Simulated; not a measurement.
# Charge state +1 of P_Sr in SrO (Fm-3m), part 2 of 2

One charge state (+1) of a substitutional impurity in SrO (Fm-3m), run in a cell of 54 host atoms with 1 Sr taken out and 1 P put in.

Plane-wave PAW DFT, r2SCAN; relaxation and single points of a defect supercell at fixed charge in a uniform background.

So far. Step 2 (Geometry, r2SCAN): Among the atoms that came to bonding distance: O36–P27 1.67 Å (from 2.58); O48–P27 1.67 Å (from 2.58); O52–P27 1.67 Å (from 2.58).

## 3. Single point on the relaxed structure

Level of this step: plane-wave PAW DFT, r2SCAN; single point of a charged defect supercell on the structure relaxed with r2SCAN; PAW set soft_1.

Defect states can disperse in a cell of this size, so the energy is taken again at a 2×2×2 shifted mesh, on the relaxed structure. This run also reports how far each state near the gap is spread.

The sampling is now a 2×2×2 shifted mesh.

The input, qp1.point/input.yaml:

```yaml
crystal:
  checkpoint: "../qp1.relax.run"
  host: checkpoint
total_charge: 1
basis:
  ecutwfc: 500
  xc_grid: 2
hamiltonian:
  xc: r2scan
  pseudopotentials: { kind: paw, paw: { folder: soft_1 } }
kpoints:
  mp_grid: { grid: [2, 2, 2], shift: [0.5, 0.5, 0.5] }
scf:
  occupations: { method: fermi_dirac, width: 0.01 }
  max_iter: 80
output:
  forces: true
  eigenvalues: true
  charged_corrections:
    epsilon: 3.86
    static_epsilon: 21.43
    defect_position: [0.5, 0.5, 0.5]
  eigenstates: { localisation: true }
  populations: true
  band_densities: [{ bands: [v1, v1] }, { bands: [c1, c1] }]
  write_density: true
  write_potential: true
  volumetric_format: npy
checkpoint:
  read: "../qp1.relax.run"
  write: "../qp1.point.run"
  compress: false
  write_wavefunctions: false
  write_every: 100000
```

Command:

```bash
$ dft run input.yaml --threads 4 --pin off --max-ram 15073MiB --backend cpu --events-out ev --progress --plain --runs-dir out
```

Numbers of over 12 decimals in the logs are rounded to 6 here.

The program printed:

```text
[...]
Warning: at least one further symmetry operation maps every atom of the structure, as the run holds it, onto an atom to within 2.25e-5 (fractional), and is not used: no operation is sought that the atoms, as the run holds them, miss by more than 2.00e-5, [...]
crystal.checkpoint: the structure is that of <dir>, a `relax` run, at its step 11: its result, under r2scan at a charge of 1 e; 54 atoms read, 0 with a starting moment; crystal.structure_sha256 for this input is
[...]
Crystal: 54 atoms, lattice volume = 927.516 Å³
Basis set: ecut = 500 eV, 23505 PW (Γ), exchange–correlation on 160×160×160 points (8 copies of the dense FFT grid, shifted against one another)
Bands: 267, of which v1, the nominal top of the filled ones, is band 213 counted from 1 (212 counted from 0)
Symmetry: 1 space group operations
[...]
k-points: 4 of 8 (time reversal used)
[...]
Stability of the state it starts from, as read at its close in the unpolarized treatment: not read negative (Ritz values of 1 − χ₀K, real part plus size of imaginary part, from 1.1 to 2.1, by its mixing steps under no symmetry)
[...]
SCF iter   6: F=-108640.680438 eV  HF=-108640.680438 eV  |F-HF|=2.35e-8  |Δ(HF+E_count)|=   1.18e-7  Δρ=2.61e-6  dr2=4.61e-8  dr2_τ=7.21e-9  ethr=2.35e-11  ⟨swp⟩=18.8  Hψ=12298  notcnv=0
SCF 1 converged in 6 iterations: F = -108640.680438 eV  dr2 = 4.61e-8
[...]
SCF converged after 6 iterations
Free energy (F): -108640.680438 eV
[...]
Internal energy: -108640.680438 eV  (E = F + TS)
E sigma→0 (E₀):  -108640.680438 eV
Fermi energy:    10.044519 eV
[...]
--- Forces (eV/Å), atoms counted from 1 ---
  atom   1  Sr     0.00054072     0.00019679     0.00022555
  atom   2  O      0.00096545     0.00161433     0.00154700
  [... 6 atoms left out ...]
  atom   9  Sr     0.00254471    -0.00201445    -0.00198957
  [... 11 atoms left out ...]
  atom  21  Sr    -0.00153480     0.00241256    -0.00195159
  [... 3 atoms left out ...]
  atom  25  Sr    -0.00207161    -0.00211698     0.00322684
  [... 1 atom left out ...]
  atom  27  P     -0.03839955    -0.03829346    -0.03872213
  [... 2 atoms left out ...]
  atom  30  O     -0.00131530    -0.00160659    -0.01391706
  [... 3 atoms left out ...]
  atom  34  O     -0.00145950    -0.01487639    -0.00156781
  [... 1 atom left out ...]
  atom  36  O      0.03733570     0.01533491     0.01521104
  [... 9 atoms left out ...]
  atom  46  O     -0.01469733    -0.00106863    -0.00163517
  [... 1 atom left out ...]
  atom  48  O      0.01487087     0.03718557     0.01528284
  [... 3 atoms left out ...]
  atom  52  O      0.01500379     0.01492144     0.03788268
  [... 2 atoms left out ...]
  max |Σ_I F_I| component: 7.10e-3 eV/Å
--- Charged-cell corrections in eV (Makov–Payne, q = +1.000 e, ε = 3.860 of the electrons, 21.430 with the ions) ---
[...]
E_corr1          = +0.552417  (monopole, q²α_M/2εL)
  F Makov-Payne    = n/a  (the rows are of the electrons' constant alone; dft place-levels tells what screens the charge)
[...]
--- Band table (eV) ---
[...]
[... further k-points left out ...]
--- Löwdin populations: 54 sites ---
  site symbol       q [e]
     0     Sr      8.3298
     1      O      7.3708
  [... 6 atoms left out ...]
     8     Sr      8.3280
  [... 11 atoms left out ...]
    20     Sr      8.3280
  [... 3 atoms left out ...]
    24     Sr      8.3280
  [... 1 atom left out ...]
    26      P      3.8522
  [... 2 atoms left out ...]
    29      O      7.3742
  [... 3 atoms left out ...]
    33      O      7.3742
  [... 1 atom left out ...]
    35      O      7.0249
  [... 9 atoms left out ...]
    45      O      7.3742
  [... 1 atom left out ...]
    47      O      7.0249
  [... 3 atoms left out ...]
    51      O      7.0249
  [... 2 atoms left out ...]
  spilling = 0.017941 (of n_electrons = 426.000000)
--- Band densities, each state counted as filled ---
  window                                       electrons  max residual (eV)  cut levels
  bands: [v1, v1]                               2.000000             4.4e-9           0
  bands: [c1, c1]                               2.000000             3.3e-4           0
```

Elapsed: 2.3 min, on 4 threads of Arm Neoverse V1, shared host; peak memory 5.6 GiB; 8.8 min of CPU time.

In the SCF lines HF is the Harris–Foulkes energy and dr2 the Hartree energy of the density residual, in eV; the loop may stop once dr2 is under the threshold and the program's other checks hold. Hψ counts applications of the Hamiltonian.

Under r2SCAN at a 2×2×2 shifted mesh the largest force component on this structure is 0.04 eV/Å.

From eigenstates.tsv, first k-point; energies on the run's zero. The participation number counts the atoms that a state is spread over, of 54; bands count from 0.

```tsv
spin	band	energy (eV)	occupation	participation	largest share on	share
both	207	7.265	2.00	15.8	O30	0.12
both	208	7.308	2.00	15.3	O28	0.12
both	209	7.308	2.00	15.3	O28	0.12
both	210	7.375	2.00	4.1	O34	0.44
both	211	7.375	2.00	4.1	O46	0.40
both	212	8.530	2.00	5.4	P27	0.37
both	213	11.739	0.00	45.5	Sr49	0.04
both	214	11.752	0.00	46.0	Sr17	0.03
both	215	11.752	0.00	46.0	Sr49	0.03
both	216	11.931	0.00	44.2	Sr49	0.04
both	217	12.222	0.00	46.1	Sr17	0.03
```

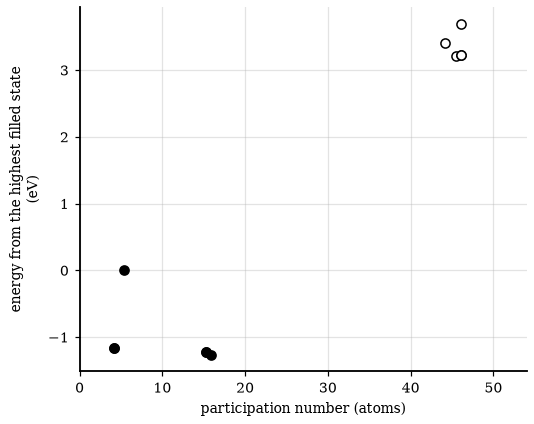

States next to the filling edge at the first k-point: energy against spread. Filled marks are occupied, open marks empty.

Under r2SCAN at the first k-point of a 2×2×2 shifted mesh, the highest filled state is spread over 5 of 54 atoms, and the lowest empty one, 3.21 eV above it, is spread over 45 of 54 atoms.

Löwdin populations of the atoms near the centre, and their excess over far atoms of the same element, which can also hold differences between inequivalent host sites (the log counts sites from 0):

```tsv
atom	distance from the centre (Å)	electrons	excess
P27	0.61	3.852	-
O48	2.01	7.025	-0.345
O52	2.01	7.025	-0.345
O36	2.01	7.025	-0.345
O46	2.88	7.374	0.005
O30	2.88	7.374	0.005
O34	2.88	7.374	0.005
Sr21	3.49	8.328	0.001
```

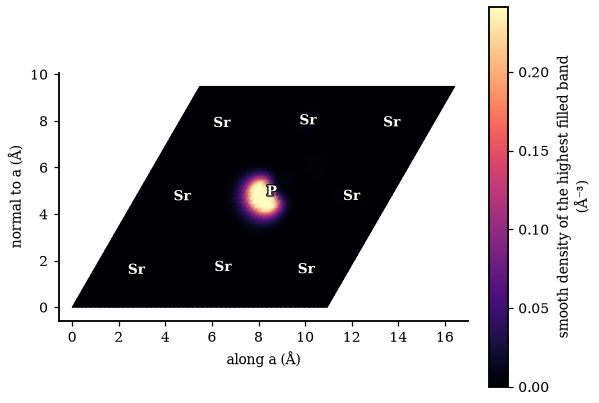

Smooth density of the highest filled band in the ac plane at fractional y = 0.500, through the centre, with atoms of Sr and P within 0.45 Å of it.

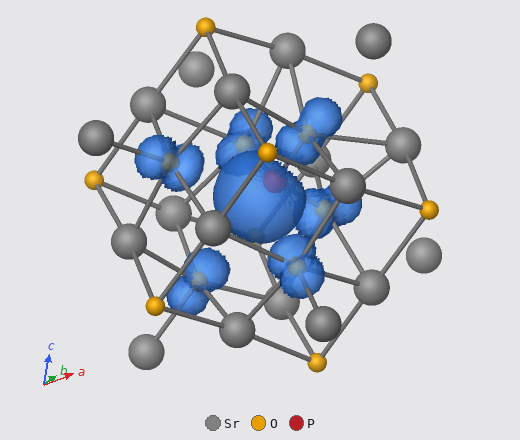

Surface of smooth density of the highest filled band = 0.03 Å⁻³, which holds about 70 % of the integral of its size. Atoms within 5.5 Å of the centre are drawn. Bonds to atoms that aren't drawn are left out.

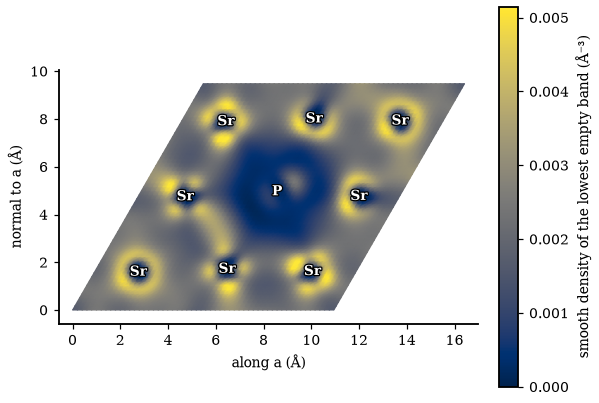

Smooth density of the lowest empty band in the ac plane at fractional y = 0.500, through the centre, with atoms of Sr and P within 0.45 Å of it.

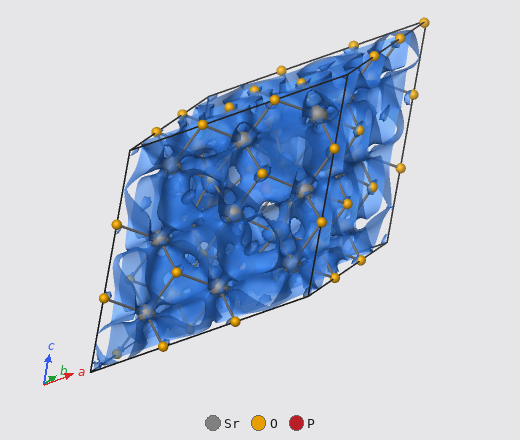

Surface of smooth density of the lowest empty band = 0.0022 Å⁻³, which holds about 70 % of the integral of its size. Bonds to atoms that aren't drawn are left out.

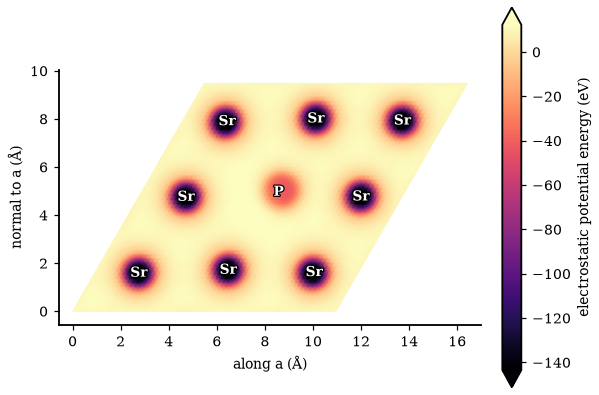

Electrostatic potential energy in the ac plane at fractional y = 0.500, through the centre, with atoms of Sr and P within 0.45 Å of it. With pseudopotentials it is smooth inside the atoms' cores, unlike the true potential.

From the caveats of place-levels on the r2SCAN run of this state at a 2×2×2 shifted mesh, each cut to its opening words:

- charge +1: it parts from the run at its places by a charge that spreads by about 3.1 Å along one vector (1.5 Å or more is wide), by its potential at epsilon 3.86, taken [...]
- charge +1: its alignment with the host at atomic sites is doubtful: the cell is too small to show whether the defect's potential has decayed: take a larger one

## 4. Summary of results

* charge: +1
* total moment: none, the run has no spin polarisation
* energy gained in the first finished relaxation of this state as set up: 4.86 eV, from the randomly displaced start
* largest displacement from the ideal sites: 0.63 Å
* neighbours of P27: O 1.67, O 1.67, O 1.67, O 3.27, O 3.27, O 3.27, Sr 3.31, Sr 3.31, Sr 3.31 Å
* move of P27 off its site: 0.61 Å
* highest filled state at the first k-point: spread over 5 of 54 atoms
* lowest empty state at the first k-point: 3.21 eV above it, spread over 45 of 54 atoms

What this shows: At charge +1 the cell relaxes by 4.86 eV from its start (a figure that depends in part on that start) in its first finished relaxation; after the last one (r2SCAN) atoms stand up to 0.63 Å from the ideal sites; at the first k-point the highest filled state is spread over 5 of 54 atoms and the lowest empty one lies 3.21 eV above it. place-levels (r2SCAN) holds charge +1 at 0 μB, and puts (+2/+1) at 1.12 eV and (+1/0) at 3.57 eV (no change of the lowest state) above the valence top, with a gap of 3.80 eV. The energy fell by 4.860 eV from the randomly displaced start; against the sites as typed, O52 ends farthest off, by 0.63 Å, once the mean shift is taken out. P27 ends 0.61 Å from where it was put, so the defect's name tells the start alone. Against a neutral run at the same places, place-levels reads the difference in charge as wide (3.15 Å where it is widest against the cell, wide from 1.55 Å); the carrier so read can be that of either run. Limits: r2SCAN makes the gap too small and tends to spread out bound carriers.

[Logs are printed without paths, hosts, clocks, repeated set-up lines and the standing remarks that a program may print on its own settings, such as how far it seeks lower states.]

[Hosts, paths, dates, database ids (printed as entryN), source tags and the programs' standing remarks are cut or masked in the printed files.]

[A defect's name tells the site on which it was built; relaxed atoms can leave that site.]

[For some hosts the program warned that the k-mesh of the response run may be too coarse for force constants and the static dielectric constant; such warnings are not shown here.]
